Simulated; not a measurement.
Single-point calculation of Ga6N7H24 (charge +1)

System: Ga6N7H24 (Ga6N7 zinc blende off disc), charge +1.
Method: RKS B97/cc-pVDZ.

Some settings of this run were made unusual or wrong on purpose. The geometry comes from this level: PBE-D4/def2-SVP.

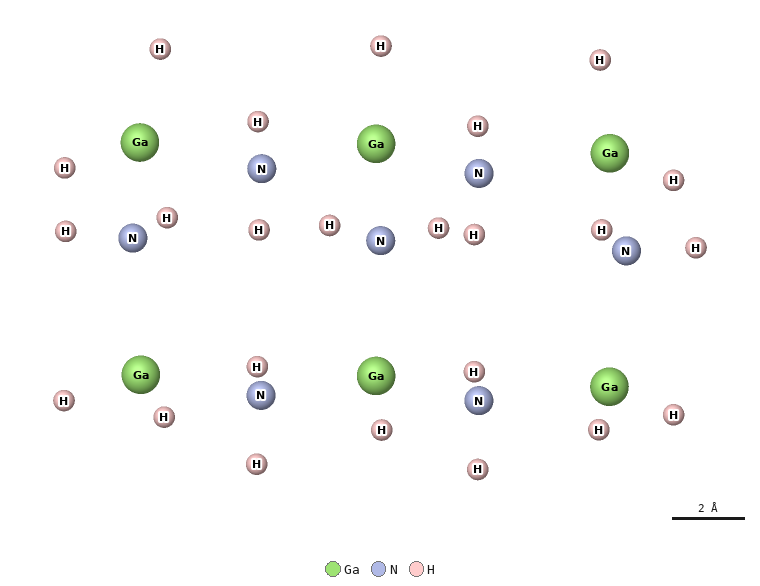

The input geometry (ball-and-stick view, seen at a tilt).

**Input file**
```yaml
crystal:
  periodic: [false, false, false]
  atoms:
    - {symbol: Ga, position_ang: [-7.056763, 2.200909, 0.108278]}
    - {symbol: Ga, position_ang: [2.201673, -7.058861, 0.063869]}
    - {symbol: Ga, position_ang: [-2.415313, -2.416083, 0.452743]}
    - {symbol: Ga, position_ang: [2.404173, 2.405927, 0.479342]}
    - {symbol: Ga, position_ang: [-2.217639, 7.065027, 0.022112]}
    - {symbol: Ga, position_ang: [7.063640, -2.215412, 0.075956]}
    - {symbol: N, position_ang: [-4.513833, -0.201495, -1.712464]}
    - {symbol: N, position_ang: [-4.862679, 4.887688, 1.763057]}
    - {symbol: N, position_ang: [-0.204182, -4.500029, -1.730311]}
    - {symbol: N, position_ang: [4.870308, -4.879389, 1.766989]}
    - {symbol: N, position_ang: [0.218485, 4.499863, -1.720185]}
    - {symbol: N, position_ang: [4.515130, 0.214858, -1.698151]}
    - {symbol: N, position_ang: [-0.010257, -0.009513, 2.159641]}
    - {symbol: H, position_ang: [-8.498620, 3.556652, -2.105181]}
    - {symbol: H, position_ang: [-8.106084, 0.464769, 2.286828]}
    - {symbol: H, position_ang: [3.575211, -8.460128, -2.164881]}
    - {symbol: H, position_ang: [0.459095, -8.149481, 2.216778]}
    - {symbol: H, position_ang: [-3.991668, -4.005559, 2.370010]}
    - {symbol: H, position_ang: [3.965919, 3.983106, 2.419180]}
    - {symbol: H, position_ang: [-3.604403, 8.405245, -2.236290]}
    - {symbol: H, position_ang: [-0.488769, 8.218376, 2.152982]}
    - {symbol: H, position_ang: [8.449335, -3.584619, -2.165364]}
    - {symbol: H, position_ang: [8.171597, -0.490872, 2.234296]}
    - {symbol: H, position_ang: [-5.750012, -1.368154, -2.676190]}
    - {symbol: H, position_ang: [-3.570844, 0.731892, -3.135614]}
    - {symbol: H, position_ang: [-6.212212, 6.237911, 2.199234]}
    - {symbol: H, position_ang: [-4.260706, 4.322128, 3.529084]}
    - {symbol: H, position_ang: [-1.373341, -5.729413, -2.699728]}
    - {symbol: H, position_ang: [0.724745, -3.546562, -3.149403]}
    - {symbol: H, position_ang: [4.285613, -4.296593, 3.533222]}
    - {symbol: H, position_ang: [6.216854, -6.232631, 2.203079]}
    - {symbol: H, position_ang: [-0.686405, 3.547051, -3.155366]}
    - {symbol: H, position_ang: [1.403727, 5.729182, -2.670215]}
    - {symbol: H, position_ang: [3.574458, -0.696181, -3.137447]}
    - {symbol: H, position_ang: [5.751848, 1.396802, -2.642655]}
    - {symbol: H, position_ang: [-1.090521, 1.061627, 3.381315]}
    - {symbol: H, position_ang: [1.062439, -1.088057, 3.381470]}
basis:
  gaussian: {orbitals: cc-pVDZ}
total_charge: 1
hamiltonian: {xc: {name: B97}}
scf: {lower_state_search: off}
output: {forces: true}
```

Launched with:
```bash
dft run in.yaml --threads 2 --pin off --events-out ev --progress --plain --max-ram 20480MiB --backend cuda --devices 0, --max-vram 18GiB
```

**The program's output**
```
Functional definition: B97
  name "B97"
  cite "Becke, J. Chem. Phys. 107, 8554 (1997) doi:10.1063/1.475007"
  parameter cx = 0.1943
  parameter cx0 = 0.8094
  parameter cx1 = 0.5073
  parameter cx2 = 0.7481
  parameter css0 = 0.1737
  parameter css1 = 2.3487
  parameter css2 = -2.4868
  parameter cos0 = 0.9454
  parameter cos1 = 0.7471
  parameter cos2 = -4.5961
  exchange = spin_sum(e_x_unif_s*poly(b97_u_x, cx0, cx1, cx2)) + cx*exact_x
  correlation = spin_sum(e_c_pw_same_spin*poly(b97_u_same, css0, css1, css2))
      + integral(e_c_pw_opposite_spin*poly(b97_u_opposite, cos0, cos1, cos2))
these checks for a lower state are left out or cut short: stability, starts, cluster_reference, orbital_swaps, neighbouring_geometries, increment
3927 factors; integrals over basis functions are off by at most 9.4e-4 eV
mean field evaluation 1: about -324819.6113 eV, gradient 2.1e2 eV
mean field evaluation 2: about -323553.2211 eV, gradient 3.1e2 eV
mean field evaluation 4: about -323921.5512 eV, gradient 3.3e2 eV
mean field evaluation 8: about -324953.1562 eV, gradient 3.2e1 eV
mean field evaluation 16: about -324957.4615 eV, gradient 4.5e-2 eV
mean field -324957.46159912 eV, -11941.9664496892 hartree, gradient 2.6e-6 eV, S^2 0.000000; 0 other end points of the search recorded, 0 dependent functions left out
the calculation of the forces begins
reference -324957.46169920 eV, -11941.9664533669 hartree; 129, 129 occupied and 251, 251 virtual orbitals, 3927 factors
Total energy: -324957.46169920 eV, -11941.9664533669 hartree
Atom 0 at    -7.056763     2.200909     0.108278 Å, force    -0.511152    -0.004738     0.031585 eV/Å
Atom 1 at     2.201673    -7.058861     0.063869 Å, force    -0.001739    -0.512018     0.025424 eV/Å
Atom 2 at    -2.415313    -2.416083     0.452743 Å, force    -0.273942    -0.276469     0.227542 eV/Å
Atom 3 at     2.404173     2.405927     0.479342 Å, force     0.274608     0.277324     0.225769 eV/Å
Atom 4 at    -2.217639     7.065027     0.022112 Å, force    -0.003267     0.511786     0.016483 eV/Å
Atom 5 at     7.063640    -2.215412     0.075956 Å, force     0.511104     0.000007     0.023385 eV/Å
Atom 6 at    -4.513833    -0.201495    -1.712464 Å, force    -0.452960    -0.379523    -3.558579 eV/Å
Atom 7 at    -4.862679     4.887688     1.763057 Å, force    -1.163706     1.222175     3.309787 eV/Å
Atom 8 at    -0.204182    -4.500029    -1.730311 Å, force    -0.391458    -0.426183    -3.562204 eV/Å
Atom 9 at     4.870308    -4.879389     1.766989 Å, force     1.186745    -1.199258     3.310127 eV/Å
Atom 10 at     0.218485     4.499863    -1.720185 Å, force     0.453901     0.424951    -3.559987 eV/Å
Atom 11 at     4.515130     0.214858    -1.698151 Å, force     0.455183     0.438218    -3.556824 eV/Å
Atom 12 at    -0.010257    -0.009513     2.159641 Å, force    -0.012059    -0.011838     3.661164 eV/Å
Atom 13 at    -8.498620     3.556652    -2.105181 Å, force     0.531939    -0.462186     0.760834 eV/Å
Atom 14 at    -8.106084     0.464769     2.286828 Å, force     0.397140     0.584150    -0.750590 eV/Å
Atom 15 at     3.575211    -8.460128    -2.164881 Å, force    -0.468523     0.518068     0.766396 eV/Å
Atom 16 at     0.459095    -8.149481     2.216778 Å, force     0.586087     0.411159    -0.741391 eV/Å
Atom 17 at    -3.991668    -4.005559     2.370010 Å, force     0.529732     0.534150    -0.638308 eV/Å
Atom 18 at     3.965919     3.983106     2.419180 Å, force    -0.524870    -0.530049    -0.645107 eV/Å
Atom 19 at    -3.604403     8.405245    -2.236290 Å, force     0.473297    -0.497147     0.776952 eV/Å
Atom 20 at    -0.488769     8.218376     2.152982 Å, force    -0.581185    -0.432343    -0.733200 eV/Å
Atom 21 at     8.449335    -3.584619    -2.165364 Å, force    -0.512701     0.467048     0.770741 eV/Å
Atom 22 at     8.171597    -0.490872     2.234296 Å, force    -0.416952    -0.579997    -0.743096 eV/Å
Atom 23 at    -5.750012    -1.368154    -2.676190 Å, force     2.394852     2.221176     1.583624 eV/Å
Atom 24 at    -3.570844     0.731892    -3.135614 Å, force    -1.872033    -1.889243     2.508560 eV/Å
Atom 25 at    -6.212212     6.237911     2.199234 Å, force     2.522564    -2.519272    -0.596016 eV/Å
Atom 26 at    -4.260706     4.322128     3.529084 Å, force    -1.264508     1.197481    -3.207602 eV/Å
Atom 27 at    -1.373341    -5.729413    -2.699728 Å, force     2.224908     2.383744     1.594815 eV/Å
Atom 28 at     0.724745    -3.546562    -3.149403 Å, force    -1.881265    -1.890550     2.500747 eV/Å
Atom 29 at     4.285613    -4.296593     3.533222 Å, force     1.232323    -1.229581    -3.207958 eV/Å
Atom 30 at     6.216854    -6.232631     2.203079 Å, force    -2.514866     2.526930    -0.595808 eV/Å
Atom 31 at    -0.686405     3.547051    -3.155366 Å, force     1.838173     1.888883     2.533102 eV/Å
Atom 32 at     1.403727     5.729182    -2.670215 Å, force    -2.250461    -2.382970     1.557964 eV/Å
Atom 33 at     3.574458    -0.696181    -3.137447 Å, force     1.867329     1.849138     2.540992 eV/Å
Atom 34 at     5.751848     1.396802    -2.642655 Å, force    -2.394937    -2.245423     1.547052 eV/Å
Atom 35 at    -1.090521     1.061627     3.381315 Å, force     2.097764    -2.081843    -2.088039 eV/Å
Atom 36 at     1.062439    -1.088057     3.381470 Å, force    -2.085070     2.094242    -2.088334 eV/Å
Dipole moment:     0.000375     0.000229    -0.166012 e Å
Checks for a lower state left out: stability, starts, cluster_reference, orbital_swaps, neighbouring_geometries, increment
```

**Outcome**

| quantity | value |
| --- | --- |
| outcome | converged |
| total energy | −324957.4617 eV |
| largest force (length of the vector) | 3.715 eV/Å |
| hardware | 2 CPU threads and a GPU, shared host |
| wall time | 9.5 s (CPU time 14 s) |
| peak memory | 1.8 GiB |

**What went wrong**

This input holds a deliberate fault: the coordinates are scaled as if typed in the wrong unit. The program still converged; that alone doesn't make its numbers results for the intended system.

Hardware: one NVIDIA H100 GPU, with 2 threads of AMD EPYC 7R13. The machine and GPU were shared, and the program was a development build.
